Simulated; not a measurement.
# CdS (F-43m): P_S, q = −1, part 2 of 2

One charge state (−1) of a substitutional impurity in CdS (F-43m), run in a cell of 54 host atoms with 1 S taken out and 1 P put in.

Plane-wave PAW DFT, r2SCAN; relaxation and single points of a defect supercell at fixed charge in a uniform background.

So far: The starting structure; Relaxation, r2SCAN.

### 3. Single point

Level of this step: plane-wave PAW DFT, r2SCAN; single point of a charged defect supercell on the structure relaxed with r2SCAN; PAW set soft_1.

Defect states can disperse in a cell of this size, so the energy is taken again at a 2×2×2 shifted mesh, on the relaxed structure. This run also reports how far each state near the gap is spread.

The sampling is now a 2×2×2 shifted mesh.

qm1.point/input.yaml reads:

```yaml
crystal:
  checkpoint: "../qm1.relax.run"
  host: checkpoint
total_charge: -1
basis:
  ecutwfc: 500
  xc_grid: 2
hamiltonian:
  xc: r2scan
  pseudopotentials: { kind: paw, paw: { folder: soft_1 } }
kpoints:
  mp_grid: { grid: [2, 2, 2], shift: [0.5, 0.5, 0.5] }
scf:
  occupations: { method: fermi_dirac, width: 0.01 }
  max_iter: 100
output:
  forces: true
  eigenvalues: true
  charged_corrections:
    epsilon: 6.49
    static_epsilon: 10.34
    defect_position: [0.25, 0.583333, 0.583333]
  eigenstates: { localisation: true }
  populations: true
  band_densities: [{ bands: [v1, v1] }, { bands: [c1, c1] }]
  write_density: true
  write_potential: true
  volumetric_format: npy
checkpoint:
  read: "../qm1.relax.run"
  write: "../qm1.point.run"
  compress: false
  write_wavefunctions: false
  write_every: 100000
```

Started as:

```sh
$ dft run input.yaml --threads 4 --pin off --max-ram 15073MiB --backend cpu --events-out ev --progress --plain --runs-dir out
```

Numbers of over 12 decimals in the logs are rounded to 6 here.

The program printed:

```text
[...]
crystal.checkpoint: the structure is that of <dir>, a `relax` run, at its step 4: its result, under r2scan at a charge of -1 e; 54 atoms read, 0 with a starting moment; crystal.structure_sha256 for this input is
[...]
Crystal: 54 atoms, lattice volume = 1371.338 Å³
Basis set: ecut = 500 eV, 34717 PW (Γ), exchange–correlation on 192×192×192 points (8 copies of the dense FFT grid, shifted against one another)
Bands: 422, of which v1, the nominal top of the filled ones, is band 351 counted from 1 (350 counted from 0)
Symmetry: 1 space group operations
[...]
k-points: 4 of 8 (time reversal used)
[...]
SCF iter   7: F=-247587.134686 eV  HF=-247587.134686 eV  |F-HF|=1.42e-8  |Δ(HF+E_count)|=   1.54e-7  Δρ=1.32e-6  dr2=2.55e-8  dr2_τ=1.49e-9  ethr=1.42e-11  ⟨swp⟩=14.2  Hψ=14632  notcnv=0
SCF 1 converged in 7 iterations: F = -247587.134686 eV  dr2 = 2.55e-8
[...]
SCF converged after 7 iterations
Free energy (F): -247587.134686 eV
[...]
Internal energy: -247587.134686 eV  (E = F + TS)
E sigma→0 (E₀):  -247587.134686 eV
Fermi energy:    7.540289 eV
[...]
--- Forces (eV/Å), atoms counted from 1 ---
  atom   1  Cd     0.02347533     0.04247943     0.03420601
  atom   2  S     -0.03500900    -0.03264336    -0.02917775
  [... 1 atom left out ...]
  atom   4  S     -0.03699445    -0.03813585    -0.02662964
  [... 3 atoms left out ...]
  atom   8  S     -0.03934394    -0.03023781    -0.03639701
  [... 1 atom left out ...]
  atom  10  P      0.00531672    -0.00872960    -0.00354888
  [... 1 atom left out ...]
  atom  12  S     -0.03093377    -0.02085660    -0.02812980
  [... 3 atoms left out ...]
  atom  16  S     -0.01636521    -0.01612774    -0.01377359
  atom  17  Cd     0.03712749     0.02939658     0.01750312
  [... 10 atoms left out ...]
  atom  28  S     -0.01738568    -0.02988958    -0.02172444
  atom  29  Cd     0.02363852     0.05129307     0.02745840
  [... 3 atoms left out ...]
  atom  33  Cd     0.01897647     0.02499247     0.04232832
  [... 1 atom left out ...]
  atom  35  Cd     0.01879462     0.03033026     0.01984272
  [... 19 atoms left out ...]
  max |Σ_I F_I| component: 2.95e-3 eV/Å
--- Charged-cell corrections in eV (Makov–Payne, q = -1.000 e, ε = 6.490 of the electrons, 10.340 with the ions) ---
[...]
E_corr1          = +0.288404  (monopole, q²α_M/2εL)
  F Makov-Payne    = n/a  (the rows are of the electrons' constant alone; dft place-levels tells what screens the charge)
[...]
--- Band table (eV) ---
[...]
[... further k-points left out ...]
--- Löwdin populations: 54 sites ---
  site symbol       q [e]
     0     Cd     18.7095
     1      S      7.1214
  [... 1 atom left out ...]
     3      S      7.1222
  [... 3 atoms left out ...]
     7      S      7.1222
  [... 1 atom left out ...]
     9      P      6.4667
  [... 1 atom left out ...]
    11      S      7.1222
  [... 3 atoms left out ...]
    15      S      7.1223
    16     Cd     18.7406
  [... 10 atoms left out ...]
    27      S      7.1223
    28     Cd     18.7399
  [... 3 atoms left out ...]
    32     Cd     18.7403
  [... 1 atom left out ...]
    34     Cd     18.7423
  [... 19 atoms left out ...]
  spilling = 0.007240 (of n_electrons = 702.000000)
--- Band densities, each state counted as filled ---
  window                                       electrons  max residual (eV)  cut levels
  bands: [v1, v1]                               2.000000             2.0e-9           0
  bands: [c1, c1]                               2.000000             1.1e-4           0
```

It took 4.6 min on 4 threads of Arm Neoverse V2, shared host; peak memory 11 GiB; 17 min of CPU time.

Under r2SCAN at a 2×2×2 shifted mesh the largest force component on this structure is 0.06 eV/Å.

From eigenstates.tsv, first k-point; energies on the run's zero. The participation number counts the atoms that a state is spread over, of 54; bands count from 0.

| spin | band | energy (eV) | occupation | participation | largest share on | share |
| --- | --- | --- | --- | --- | --- | --- |
| both | 345 | 5.859 | 2.00 | 30.1 | S38 | 0.06 |
| both | 346 | 6.096 | 2.00 | 31.7 | S50 | 0.05 |
| both | 347 | 6.097 | 2.00 | 31.7 | S42 | 0.05 |
| both | 348 | 6.467 | 2.00 | 5.6 | P10 | 0.38 |
| both | 349 | 6.731 | 2.00 | 6.9 | P10 | 0.33 |
| both | 350 | 6.733 | 2.00 | 6.9 | P10 | 0.33 |
| both | 351 | 8.341 | 0.00 | 52.5 | Cd43 | 0.02 |
| both | 352 | 9.517 | 0.00 | 50.9 | Cd43 | 0.03 |
| both | 353 | 9.773 | 0.00 | 48.1 | Cd7 | 0.04 |
| both | 354 | 9.911 | 0.00 | 40.8 | Cd39 | 0.05 |
| both | 355 | 9.913 | 0.00 | 41.0 | Cd1 | 0.04 |

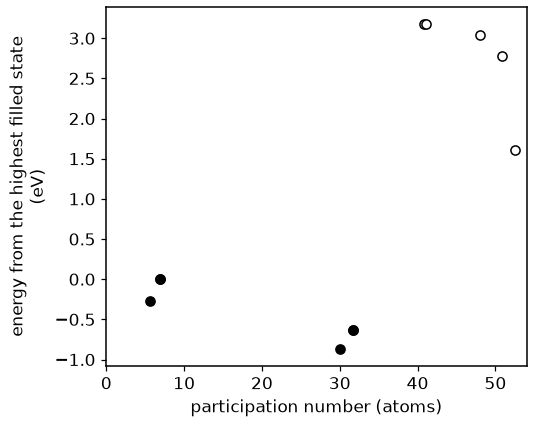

States next to the filling edge at the first k-point: energy against spread. Filled marks are occupied, open marks empty.

Under r2SCAN at the first k-point of a 2×2×2 shifted mesh, the highest filled state is spread over 7 of 54 atoms, and the lowest empty one, 1.61 eV above it, is spread over 52 of 54 atoms.

Valence electrons by atom (Löwdin), nearest atoms first, with the excess over far atoms of the same element, which can also hold differences between inequivalent host sites (the log counts sites from 0):

| atom | distance from the centre (Å) | electrons | excess |
| --- | --- | --- | --- |
| P10 | 0.02 | 6.467 | - |
| Cd35 | 2.44 | 18.742 | 0.034 |
| Cd33 | 2.46 | 18.740 | 0.032 |
| Cd29 | 2.47 | 18.740 | 0.031 |
| Cd17 | 2.47 | 18.741 | 0.032 |
| S28 | 4.16 | 7.122 | 0.001 |
| S16 | 4.17 | 7.122 | 0.001 |
| S8 | 4.17 | 7.122 | 0.001 |

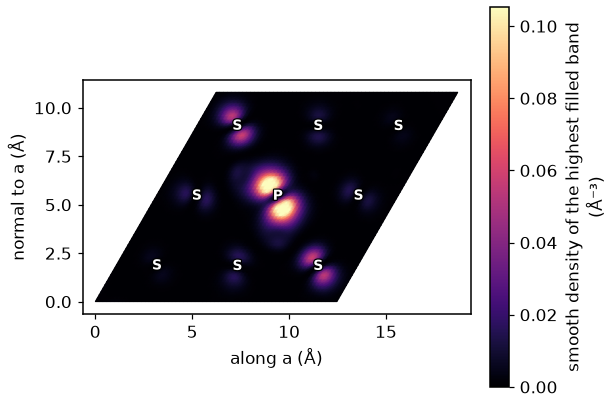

Smooth density of the highest filled band in the ac plane at fractional y = 0.583, through the centre, with atoms of S and P within 0.45 Å of it.

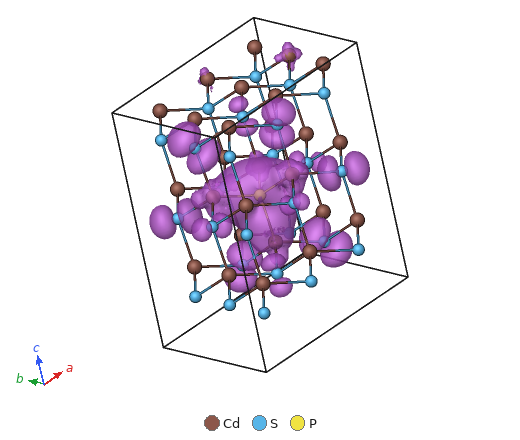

Surface of smooth density of the highest filled band = 0.0062 Å⁻³, which holds about 70 % of the integral of its size.

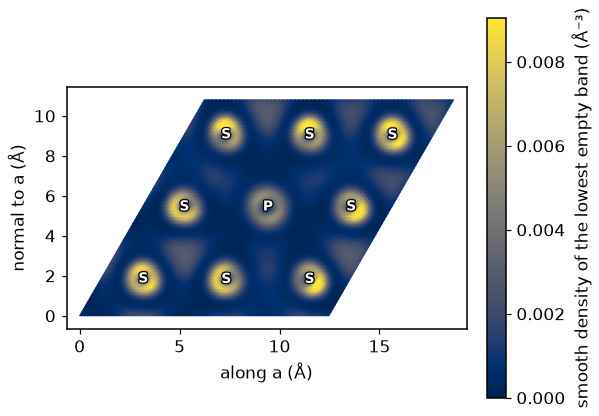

Smooth density of the lowest empty band in the ac plane at fractional y = 0.583, through the centre, with atoms of S and P within 0.45 Å of it.

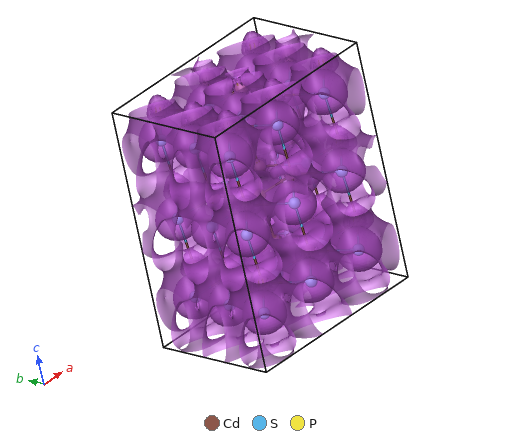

Surface of smooth density of the lowest empty band = 0.0013 Å⁻³, which holds about 70 % of the integral of its size.

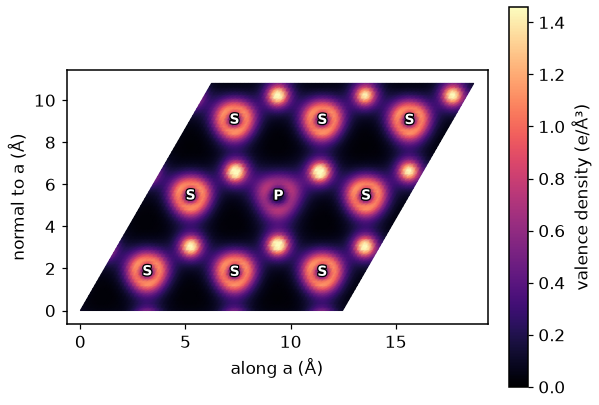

Valence density in the ac plane at fractional y = 0.583, through the centre, with atoms of S and P within 0.45 Å of it. It is the smooth field of the valence electrons, not physical close to the nuclei.

From the caveats of place-levels on the r2SCAN run of this state at a 2×2×2 shifted mesh, each cut to its opening words:

- charge −1: it parts from the run at its places by a charge that spreads by about 1.8 Å along one vector (1.8 Å or more is wide), by its potential at epsilon 6.49, taken [...]
- charge −1: its alignment with the host at atomic sites is doubtful: the mean over the far sites moves by +0.0649 eV from their farther parts to their nearer, more than [...]

### 4. Outcome

```
charge                                                                 : −1
total moment                                                           : none, the run has no spin polarisation
energy gained in the first finished relaxation of this state as set up : 0.67 eV, from the randomly displaced start
largest displacement from the ideal sites                              : 0.10 Å
neighbours of P10                                                      : Cd 2.45, Cd 2.46, Cd 2.46, Cd 2.46, S 4.16, S 4.16, S 4.16, S 4.17, S 4.18, S 4.18, S 4.18, S 4.18, S 4.18, S 4.18 Å
move of P10 off its site                                               : 0.01 Å
highest filled state at the first k-point                              : spread over 7 of 54 atoms
lowest empty state at the first k-point                                : 1.61 eV above it, spread over 52 of 54 atoms
```

What this shows: At charge −1 the cell relaxes by 0.67 eV from its start (a figure that depends in part on that start) in its first finished relaxation; after the last one (r2SCAN) atoms stand up to 0.10 Å from the ideal sites; at the first k-point the highest filled state is spread over 7 of 54 atoms and the lowest empty one lies 1.61 eV above it. place-levels (r2SCAN) holds charge −1 at 0 μB, and puts (0/−1) at 0.50 eV above the valence top, with a gap of 1.54 eV. The energy fell by 0.674 eV from the randomly displaced start; against the sites as typed, Cd35 ends farthest off, by 0.10 Å, once the mean shift is taken out. Against a neutral run at the same places, place-levels reads the difference in charge as wide (1.77 Å where it is widest against the cell, wide from 1.76 Å); the carrier so read can be that of either run. Keep in mind: r2SCAN makes the gap too small and tends to spread out bound carriers; spin–orbit coupling, which can matter with heavy atoms, is left out.

[Logs are printed without paths, hosts, clocks, repeated set-up lines and the standing remarks that a program may print on its own settings, such as how far it seeks lower states.]

[Hosts, paths, dates, database ids (printed as entryN), source tags and the programs' standing remarks are cut or masked in the printed files.]

[A defect's name tells the site on which it was built; relaxed atoms can leave that site.]

[For some hosts the program warned that the k-mesh of the response run may be too coarse for force constants and the static dielectric constant; such warnings are not shown here.]
